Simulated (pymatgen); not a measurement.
# AlNb₆Ge with part of its Al replaced by Sc

AlNb₆Ge in the cubic space group Pm3̄, with a = 5.194 Å (computed by DFT). Kinematic patterns for neutrons of 1 Å, with 40 % of the Al atoms replaced at random by Sc. Each pattern is scaled to its strongest line.

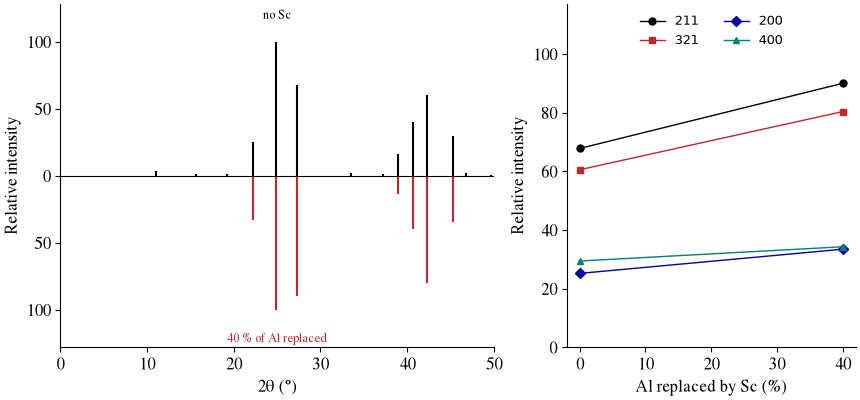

(211) at 27.28° changes most, from 68 % of the strongest line to 90 %. For neutrons Al has a scattering length of 3.4 fm and Sc one of 12.3 fm, so the site's average goes to 7.0 fm. The cell was kept fixed, so the lines stay where they are; in a real solid solution the lattice constants would change too and shift them. The structure is taken as given: this run doesn't tell whether it is the form that the compound takes at room conditions.

Run times and hardware (pymatgen, neutron powder pattern, Nb6AlGe): 2 runs, 1.9 s each, on 1 thread of AMD EPYC 7R43 (Zen 3), shared host.
